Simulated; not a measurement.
**CH₆Si (singlet): one geometry, many settings**

Aim: run CH₆Si (singlet) at one geometry under a spread of methods and options, and see what each costs and gives.

Computed with an electronic-structure code, Gaussian basis. Level: the settings change from run to run.

9 further runs of the same task are left out: 1 that didn't finish, 8 set aside as unsound or not needed.

**1. What is computed**

The geometry is a PBE0/def2-TZVP stationary point (not a proven minimum).

8 atoms, charge 0, spin multiplicity 1.

Atoms are counted from 1 here; the program's logs count them from 0.

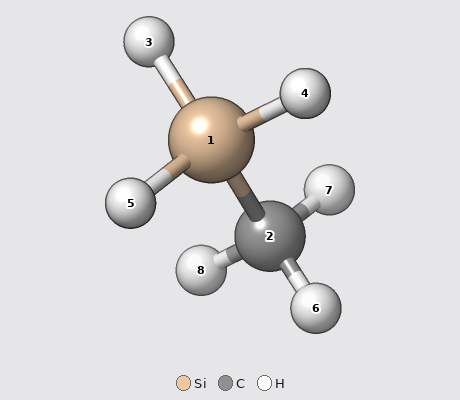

The geometry (silicon light orange, carbon grey, hydrogen white); atoms are numbered from 1 in the order of the file.

**2. CISD/6-31++G****

Input file in.yaml:

```yaml
crystal:
  periodic: [false, false, false]
  atoms:
    - {symbol: Si, position_ang: [-0.600578, -0.002766, 0.000384]}
    - {symbol: C, position_ang: [1.270622, 0.005851, -0.000813]}
    - {symbol: H, position_ang: [-1.133652, 1.386628, 0.006024]}
    - {symbol: H, position_ang: [-1.123250, -0.705689, 1.203433]}
    - {symbol: H, position_ang: [-1.124835, -0.696512, -1.207293]}
    - {symbol: H, position_ang: [1.663221, -1.013334, -0.004951]}
    - {symbol: H, position_ang: [1.656753, 0.514757, 0.885080]}
    - {symbol: H, position_ang: [1.655591, 0.521489, -0.883312]}
basis:
  gaussian: {orbitals: "6-31++G**"}
correlation: {active_space: {ras: {orbitals: [7, 0, 65], electrons: 14, max_holes: 2, max_particles: 2}, fixed_orbitals: true}}
```

The run is started by

```console
> dft run in.yaml --threads 1 --pin off --events-out ev --progress --plain --max-ram 2393MiB
```

What it wrote:

```text
Functional definition: HF
  name "HF"
  cite "Fock, Z. Phys. 61, 126 (1930) doi:10.1007/BF01340294"
  parent pbe
  exchange = exact_x
  correlation = 0
704 factors; integrals over basis functions are off by at most 1.4e-3 eV
mean field evaluation 1: about -8985.4086 eV, gradient 2.7e1 eV
mean field evaluation 2: about -8985.4176 eV, gradient 2.7e1 eV
mean field evaluation 4: about -8987.4430 eV, gradient 2.2e0 eV
mean field evaluation 8: about -8987.4665 eV, gradient 2.6e-4 eV
mean field -8987.46651713 eV, -330.2833025810 hartree, gradient 8.4e-7 eV, S^2 0.000000; 0 other end points of the search recorded, 0 dependent functions left out
reference -8987.46651713 eV, -330.2833025810 hartree; 13, 13 occupied and 65, 65 virtual orbitals, 704 factors
state -8994.77183644 eV, -330.5517681137 hartree
Total energy: -8994.77183644 eV, -330.5517681137 hartree
```

Run time: 6 s. Hardware: 1 thread of Arm Neoverse V1, shared host.

From the report: 149,884 determinants.

**3. CCSD/STO-3G**

Edit in.yaml of step 2 so:

```diff
@@ -12,3 +12,5 @@
 basis:
-  gaussian: {orbitals: "6-31++G**"}
-correlation: {active_space: {ras: {orbitals: [7, 0, 65], electrons: 14, max_holes: 2, max_particles: 2}, fixed_orbitals: true}}
+  gaussian: {orbitals: STO-3G}
+magnetization: {spin_polarized: true, initial_magnetization: 0}
+hamiltonian: {xc: {name: B3LYP}}
+correlation: {method: ccsd, electrons: outside_noble_gas}
```

The command is unchanged.

What it wrote:

```text
Functional definition: B3LYP
  name "B3LYP"
  cite "Stephens, Devlin, Chabalowski & Frisch, J. Phys. Chem. 98, 11623 (1994) doi:10.1021/j100096a001"
  cite "Becke, Phys. Rev. A 38, 3098 (1988) doi:10.1103/PhysRevA.38.3098"
  cite "Lee, Yang & Parr, Phys. Rev. B 37, 785 (1988) doi:10.1103/PhysRevB.37.785"
  cite "Vosko, Wilk & Nusair, Can. J. Phys. 58, 1200 (1980) doi:10.1139/p80-159"
  parameter a0 = 0.2
  parameter ax = 0.72
  parameter ac = 0.81
  exchange = (1 - a0 - ax)*slater_x + ax*b88_x + a0*exact_x
  correlation = (1 - ac)*vwn_rpa_c + ac*lyp_c
242 factors; integrals over basis functions are off by at most 3.5e-5 eV
mean field evaluation 1: about -8908.1517 eV, gradient 9.9e0 eV
mean field evaluation 2: about -8908.1145 eV, gradient 9.9e0 eV
mean field evaluation 4: about -8908.7712 eV, gradient 6.1e-1 eV
mean field evaluation 8: about -8908.7731 eV, gradient 9.6e-5 eV
mean field -8908.77308550 eV, -327.3913723090 hartree, gradient 1.9e-6 eV, S^2 0.000000; 0 other end points of the search recorded, 0 dependent functions left out
6 core orbitals not correlated: weight in the atoms' cores, before any rotation towards them, 0.999 or more for the frozen orbitals, at most 0.000 for the correlated occupied ones
reference -8884.51509554 eV, -326.4999076206 hartree; 7, 7 occupied and 7, 7 virtual orbitals, 242 factors
second order -2.65630927 eV of doubles, -0.04454273 eV of singles
cycle   1  -3.37058616 eV  change   -6.7e-1 eV  update   6.2e-2
cycle   2  -3.71205115 eV  change   -3.4e-1 eV  update   2.3e-2
cycle   3  -3.72257340 eV  change   -1.1e-2 eV  update   3.1e-3
cycle   4  -3.72461701 eV  change   -2.0e-3 eV  update   9.4e-4
cycle   5  -3.72494253 eV  change   -3.3e-4 eV  update   2.3e-4
cycle   6  -3.72489479 eV  change    4.8e-5 eV  update   3.9e-5
cycle   7  -3.72490036 eV  change   -5.6e-6 eV  update   1.1e-5
Total energy: -8888.23999590 eV, -326.6367951839 hartree
```

Wall time 1.1 s (1 thread of Arm Neoverse V1, shared host).

From the report: ⟨S²⟩ of the determinant 0.000 (pure singlet: 0.00); correlation -3.7249 eV; T1 0.006; largest double amplitude 0.06. The orbitals are Kohn-Sham ones, so correlation energy and T1 don't compare with those on Hartree-Fock orbitals.

**4. HF/cc-pVDZ**

Edit in.yaml of step 3 so:

```diff
@@ -12,5 +12,5 @@
 basis:
-  gaussian: {orbitals: STO-3G}
-magnetization: {spin_polarized: true, initial_magnetization: 0}
-hamiltonian: {xc: {name: B3LYP}}
-correlation: {method: ccsd, electrons: outside_noble_gas}
+  gaussian: {orbitals: cc-pVDZ}
+magnetization: {spin_polarized: false}
+hamiltonian: {xc: hf}
+output: {orbitals: {seedname: orbitals}}
```

Same command.

What it wrote:

```text
Functional definition: HF
  name "HF"
  cite "Fock, Z. Phys. 61, 126 (1930) doi:10.1007/BF01340294"
  parent pbe
  exchange = exact_x
  correlation = 0
573 factors; integrals over basis functions are off by at most 9.4e-4 eV
mean field evaluation 1: about -8986.3414 eV, gradient 2.0e1 eV
mean field evaluation 2: about -8986.3429 eV, gradient 2.0e1 eV
mean field evaluation 4: about -8987.6651 eV, gradient 2.0e0 eV
mean field evaluation 8: about -8987.6823 eV, gradient 2.0e-4 eV
mean field -8987.68232810 eV, -330.2912334878 hartree, gradient 1.8e-5 eV, S^2 0.000000; 0 other end points of the search recorded, 0 dependent functions left out
reference -8987.68232810 eV, -330.2912334878 hartree; 13, 13 occupied and 49, 49 virtual orbitals, 573 factors
Total energy: -8987.68232810 eV, -330.2912334878 hartree
```

It took 0.39 s on 1 thread of Arm Neoverse V1, shared host.

**5. CCSD(T) on UHF/cc-pVDZ**

Edit in.yaml of step 4 so:

```diff
@@ -13,4 +13,4 @@
   gaussian: {orbitals: cc-pVDZ}
-magnetization: {spin_polarized: false}
-hamiltonian: {xc: hf}
-output: {orbitals: {seedname: orbitals}}
+magnetization: {spin_polarized: true, initial_magnetization: 0}
+correlation: {method: ccsd_t, electrons: valence}
+output: {forces: true}
```

The command is unchanged.

What it wrote:

```text
Functional definition: HF
  name "HF"
  cite "Fock, Z. Phys. 61, 126 (1930) doi:10.1007/BF01340294"
  parent pbe
  exchange = exact_x
  correlation = 0
573 factors; integrals over basis functions are off by at most 9.4e-4 eV
mean field evaluation 1: about -8986.3001 eV, gradient 1.4e1 eV
mean field evaluation 2: about -8986.3417 eV, gradient 1.4e1 eV
mean field evaluation 4: about -8987.6645 eV, gradient 1.5e0 eV
mean field evaluation 8: about -8987.6823 eV, gradient 4.2e-4 eV
mean field evaluation 16: about -8987.6823 eV, gradient 1.7e-6 eV
mean field -8987.68232810 eV, -330.2912334878 hartree, gradient 1.7e-6 eV, S^2 0.000000; 0 other end points of the search recorded, 0 dependent functions left out
6 core orbitals not correlated: weight in the atoms' cores, before any rotation towards them, 1.000 or more for the frozen orbitals, at most 0.000 for the correlated occupied ones
reference -8987.68232810 eV, -330.2912334878 hartree; 7, 7 occupied and 49, 49 virtual orbitals, 573 factors
second order -7.04517245 eV of doubles, -0.00000000 eV of singles
cycle   1  -7.90350271 eV  change   -8.6e-1 eV  update   6.3e-2
cycle   2  -8.19750227 eV  change   -2.9e-1 eV  update   2.0e-2
cycle   3  -8.21494044 eV  change   -1.7e-2 eV  update   4.8e-3
cycle   4  -8.21428906 eV  change    6.5e-4 eV  update   1.5e-3
cycle   5  -8.21390442 eV  change    3.8e-4 eV  update   4.0e-4
cycle   6  -8.21381316 eV  change    9.1e-5 eV  update   1.1e-4
cycle   7  -8.21380901 eV  change    4.1e-6 eV  update   2.9e-5
cycle   8  -8.21381069 eV  change   -1.7e-6 eV  update   7.3e-6
cycle   9  -8.21380918 eV  change    1.5e-6 eV  update   2.1e-6
perturbative correction -0.19077765 eV, -0.0070109492 hartree
the calculation of the forces begins
Total energy: -8996.08691493 eV, -330.6000963570 hartree
Atom 0 at    -0.600578    -0.002766     0.000384 Å, force    -0.401546    -0.001837     0.000257 eV/Å
Atom 1 at     1.270622     0.005851    -0.000813 Å, force    -0.003627    -0.000024     0.000002 eV/Å
Atom 2 at    -1.133652     1.386628     0.006024 Å, force    -0.042708     0.109602     0.000445 eV/Å
Atom 3 at    -1.123250    -0.705689     1.203433 Å, force    -0.041893    -0.055461     0.094916 eV/Å
Atom 4 at    -1.124835    -0.696512    -1.207293 Å, force    -0.042018    -0.054737    -0.095280 eV/Å
Atom 5 at     1.663221    -1.013334    -0.004951 Å, force     0.179390    -0.461669    -0.001875 eV/Å
Atom 6 at     1.656753     0.514757     0.885080 Å, force     0.176464     0.230539     0.401305 eV/Å
Atom 7 at     1.655591     0.521489    -0.883312 Å, force     0.175937     0.233588    -0.399770 eV/Å
Dipole moment:     0.163717     0.000754    -0.000105 e Å
```

Wall time 11 s (1 thread of Arm Neoverse V1, shared host); peak memory 0.28 GiB.

From the report: ⟨S²⟩ of the determinant 0.000 (pure singlet: 0.00); correlation -8.4046 eV; T1 0.009; largest double amplitude 0.03.

**6. MRCISD+Q(relaxed)(16,9)/STO-3G**

Edit in.yaml of step 5 so:

```diff
@@ -12,5 +12,5 @@
 basis:
-  gaussian: {orbitals: cc-pVDZ}
-magnetization: {spin_polarized: true, initial_magnetization: 0}
-correlation: {method: ccsd_t, electrons: valence}
-output: {forces: true}
+  gaussian: {orbitals: STO-3G}
+hamiltonian: {pseudopotentials: {relativity: scalar}}
+correlation: {method: fic_mrcisd_q_relaxed, electrons: all, active_space: {window: {electrons: 16, orbitals: 9}, states: [{multiplicity: 1, weights: [1, 1, 1]}, {multiplicity: 3, weights: [1]}], root: 2}}
+accuracy: high
```

Launched as before.

What it wrote:

```text
Functional definition: HF
  name "HF"
  cite "Fock, Z. Phys. 61, 126 (1930) doi:10.1007/BF01340294"
  parent pbe
  exchange = exact_x
  correlation = 0
361 factors; integrals over basis functions are off by at most 2.4e-9 eV
mean field evaluation 1: about -8897.1559 eV, gradient 8.7e0 eV
mean field evaluation 2: about -8897.1968 eV, gradient 8.6e0 eV
mean field evaluation 4: about -8897.5297 eV, gradient 2.6e-1 eV
mean field evaluation 8: about -8897.5298 eV, gradient 4.1e-7 eV
mean field -8897.52979374 eV, -326.9781889576 hartree, gradient 3.6e-8 eV, S^2 0.000000; 0 other end points of the search recorded, 0 dependent functions left out
reference -8897.52979374 eV, -326.9781889576 hartree; 13, 13 occupied and 7, 7 virtual orbitals, 361 factors
state -8897.77106095 eV, -326.9870553640 hartree
state -8880.50403477 eV, -326.3525038560 hartree
state -8880.50403028 eV, -326.3525036910 hartree
contracted CI cycle   1: correlation 0.00000000 eV, 0.0000000000 hartree, residual 1.35e1 eV
contracted CI cycle   2: correlation -3.09529426 eV, -0.1137499659 hartree, residual 4.30e0 eV
contracted CI cycle   3: correlation -3.31570708 eV, -0.1218499878 hartree, residual 1.05e0 eV
contracted CI cycle   4: correlation -3.32909103 eV, -0.1223418388 hartree, residual 2.44e-1 eV
contracted CI cycle   5: correlation -3.32989170 eV, -0.1223712630 hartree, residual 7.46e-2 eV
contracted CI cycle   6: correlation -3.32997038 eV, -0.1223741544 hartree, residual 2.58e-2 eV
contracted CI cycle   7: correlation -3.32997872 eV, -0.1223744607 hartree, residual 7.52e-3 eV
contracted CI cycle   8: correlation -3.32997925 eV, -0.1223744805 hartree, residual 1.92e-3 eV
contracted CI cycle   9: correlation -3.32997928 eV, -0.1223744815 hartree, residual 4.25e-4 eV
contracted CI cycle  10: correlation -3.32997928 eV, -0.1223744816 hartree, residual 1.20e-4 eV
contracted CI cycle  11: correlation -3.32997929 eV, -0.1223744816 hartree, residual 3.25e-5 eV
contracted CI cycle  12: correlation -3.32997929 eV, -0.1223744816 hartree, residual 8.92e-6 eV
state -8897.77106095 eV, -326.9870553640 hartree; corrected -8901.34834234 eV, -327.1185180306 hartree
contracted CI cycle   1: correlation -0.00000000 eV, -0.0000000000 hartree, residual 1.33e1 eV
contracted CI cycle   2: correlation -3.60209835 eV, -0.1323746728 hartree, residual 3.88e0 eV
contracted CI cycle   3: correlation -3.86389240 eV, -0.1419954266 hartree, residual 9.86e-1 eV
contracted CI cycle   4: correlation -3.88712265 eV, -0.1428491227 hartree, residual 3.83e-1 eV
contracted CI cycle   5: correlation -3.89216349 eV, -0.1430343700 hartree, residual 2.05e-1 eV
contracted CI cycle   6: correlation -3.89377116 eV, -0.1430934508 hartree, residual 1.31e-1 eV
contracted CI cycle   7: correlation -3.89437228 eV, -0.1431155415 hartree, residual 7.02e-2 eV
contracted CI cycle   8: correlation -3.89449596 eV, -0.1431200868 hartree, residual 3.52e-2 eV
contracted CI cycle   9: correlation -3.89451663 eV, -0.1431208465 hartree, residual 1.22e-2 eV
contracted CI cycle  10: correlation -3.89451935 eV, -0.1431209461 hartree, residual 6.73e-3 eV
contracted CI cycle  11: correlation -3.89451977 eV, -0.1431209616 hartree, residual 2.73e-3 eV
contracted CI cycle  12: correlation -3.89452038 eV, -0.1431209842 hartree, residual 2.12e-2 eV
contracted CI cycle  13: correlation -3.89451999 eV, -0.1431209699 hartree, residual 1.03e-3 eV
contracted CI cycle  14: correlation -3.89452001 eV, -0.1431209707 hartree, residual 1.21e-3 eV
contracted CI cycle  15: correlation -3.89452003 eV, -0.1431209712 hartree, residual 2.77e-4 eV
contracted CI cycle  16: correlation -3.89452003 eV, -0.1431209713 hartree, residual 1.40e-4 eV
contracted CI cycle  17: correlation -3.89452003 eV, -0.1431209713 hartree, residual 6.86e-5 eV
contracted CI cycle  18: correlation -3.89452003 eV, -0.1431209713 hartree, residual 3.11e-5 eV
contracted CI cycle  19: correlation -3.89452003 eV, -0.1431209713 hartree, residual 1.17e-5 eV
contracted CI cycle  20: correlation -3.89452003 eV, -0.1431209713 hartree, residual 6.21e-6 eV
contracted CI cycle  21: correlation -3.89452003 eV, -0.1431209713 hartree, residual 2.47e-6 eV
contracted CI cycle   1: correlation 0.00000000 eV, 0.0000000000 hartree, residual 1.33e1 eV
contracted CI cycle   2: correlation -3.60267178 eV, -0.1323957461 hartree, residual 3.87e0 eV
contracted CI cycle   3: correlation -3.86268956 eV, -0.1419512230 hartree, residual 9.85e-1 eV
contracted CI cycle   4: correlation -3.88618345 eV, -0.1428146077 hartree, residual 3.84e-1 eV
contracted CI cycle   5: correlation -3.89117174 eV, -0.1429979239 hartree, residual 1.99e-1 eV
contracted CI cycle   6: correlation -3.89268151 eV, -0.1430534069 hartree, residual 1.24e-1 eV
contracted CI cycle   7: correlation -3.89324615 eV, -0.1430741570 hartree, residual 6.87e-2 eV
contracted CI cycle   8: correlation -3.89338219 eV, -0.1430791564 hartree, residual 3.58e-2 eV
contracted CI cycle   9: correlation -3.89341198 eV, -0.1430802512 hartree, residual 1.41e-2 eV
contracted CI cycle  10: correlation -3.89341828 eV, -0.1430804828 hartree, residual 8.39e-3 eV
contracted CI cycle  11: correlation -3.89342054 eV, -0.1430805658 hartree, residual 5.16e-3 eV
contracted CI cycle  12: correlation -3.89342131 eV, -0.1430805942 hartree, residual 2.76e-3 eV
contracted CI cycle  13: correlation -3.89342150 eV, -0.1430806011 hartree, residual 1.34e-3 eV
contracted CI cycle  14: correlation -3.89342155 eV, -0.1430806027 hartree, residual 7.70e-4 eV
contracted CI cycle  15: correlation -3.89342156 eV, -0.1430806033 hartree, residual 4.33e-4 eV
contracted CI cycle  16: correlation -3.89342157 eV, -0.1430806035 hartree, residual 2.41e-4 eV
contracted CI cycle  17: correlation -3.89342157 eV, -0.1430806035 hartree, residual 9.17e-5 eV
contracted CI cycle  18: correlation -3.89342157 eV, -0.1430806035 hartree, residual 3.52e-5 eV
contracted CI cycle  19: correlation -3.89342157 eV, -0.1430806035 hartree, residual 1.65e-5 eV
contracted CI cycle  20: correlation -3.89342157 eV, -0.1430806035 hartree, residual 6.57e-6 eV
contracted CI cycle  21: correlation -3.89342157 eV, -0.1430806035 hartree, residual 2.52e-6 eV
contracted CI cycle  22: correlation -3.89342157 eV, -0.1430806035 hartree, residual 9.91e-7 eV
state -8880.50403477 eV, -326.3525038560 hartree; corrected -8884.88515069 eV, -326.5135068962 hartree
state -8880.50403028 eV, -326.3525036910 hartree; corrected -8884.88514619 eV, -326.5135067312 hartree
state -8884.87243896 eV, -326.5130397491 hartree
contracted CI cycle   1: correlation 0.00000000 eV, 0.0000000000 hartree, residual 1.28e1 eV
contracted CI cycle   2: correlation -3.08475295 eV, -0.1133625800 hartree, residual 4.08e0 eV
contracted CI cycle   3: correlation -3.28193876 eV, -0.1206090250 hartree, residual 1.03e0 eV
contracted CI cycle   4: correlation -3.29361272 eV, -0.1210380348 hartree, residual 3.24e-1 eV
contracted CI cycle   5: correlation -3.29576344 eV, -0.1211170724 hartree, residual 1.61e-1 eV
contracted CI cycle   6: correlation -3.29624776 eV, -0.1211348709 hartree, residual 6.67e-2 eV
contracted CI cycle   7: correlation -3.29630436 eV, -0.1211369510 hartree, residual 2.01e-2 eV
contracted CI cycle   8: correlation -3.29631303 eV, -0.1211372695 hartree, residual 8.36e-3 eV
contracted CI cycle   9: correlation -3.29631422 eV, -0.1211373133 hartree, residual 3.82e-3 eV
contracted CI cycle  10: correlation -3.29631469 eV, -0.1211373306 hartree, residual 3.37e-3 eV
contracted CI cycle  11: correlation -3.29631491 eV, -0.1211373385 hartree, residual 1.77e-3 eV
contracted CI cycle  12: correlation -3.29631496 eV, -0.1211373403 hartree, residual 8.71e-4 eV
contracted CI cycle  13: correlation -3.29631497 eV, -0.1211373407 hartree, residual 3.71e-4 eV
contracted CI cycle  14: correlation -3.29631497 eV, -0.1211373408 hartree, residual 1.29e-4 eV
contracted CI cycle  15: correlation -3.29631497 eV, -0.1211373408 hartree, residual 4.73e-5 eV
contracted CI cycle  16: correlation -3.29631497 eV, -0.1211373408 hartree, residual 1.61e-5 eV
contracted CI cycle  17: correlation -3.29631497 eV, -0.1211373408 hartree, residual 4.45e-6 eV
state -8884.87243896 eV, -326.5130397491 hartree; corrected -8888.45286619 eV, -326.6446180229 hartree
WARN: 1 active orbitals are nearly empty or full. The corrections depend on them more than the energy does, and are more stable in an active space without them
Total energy: -8884.88514619 eV, -326.5135067312 hartree
Relativity: scalar
```

Wall time 13 s (1 thread of Arm Neoverse V1, shared host); peak memory 0.34 GiB.

From the report: 53 determinants; active occupations (of the averaged states) 2.00, 2.00, 2.00, 2.00, 2.00, 1.75, 1.75, 1.74, 0.76. The report marks this result as in doubt.

**7. The runs in one table**

Where basis and cores are those of an earlier RCCSDT(Q)/cc-pVDZ run (-8996.1189 eV), and the state is the same kind, the miss against it is given. † marks a result that the program doubts.

| level | correlated | functions | energy (eV) | from RCCSDT(Q) (meV) | time |
| --- | --- | --- | --- | --- | --- |
| CISD/6-31++G** | outside noble gas | 78 | -8994.7718 |  | 6 s |
| CCSD/STO-3G (on B3LYP orbitals) | outside noble gas | 20 | -8888.2400 |  | 1.1 s |
| HF/cc-pVDZ |  | 62 | -8987.6823 | 8436.6 | 0.39 s |
| CCSD(T) on UHF/cc-pVDZ | valence | 62 | -8996.0869 | 32.0 | 11 s |
| MRCISD+Q(relaxed)(16,9)/STO-3G (excited root 2 of an average, relativity set) † | all | 20 | -8884.8851 |  | 13 s |

**8. What came out**

| quantity | value |
| --- | --- |
| runs | 5 |
| quickest | HF/cc-pVDZ, 0.39 s |
| slowest | MRCISD+Q(relaxed)(16,9)/STO-3G (excited root 2 of an average, relativity set) †, 13 s |

In words: Total energies in different bases, with other cores or another treatment of relativity can't be set against each other. MRCISD+Q(relaxed)(16,9)/STO-3G (excited root 2 of an average, relativity set) † took 33 times as long as HF/cc-pVDZ; the jobs differ in more than the method. Hartree-Fock, CASSCF and CASCI lack dynamic correlation by design.
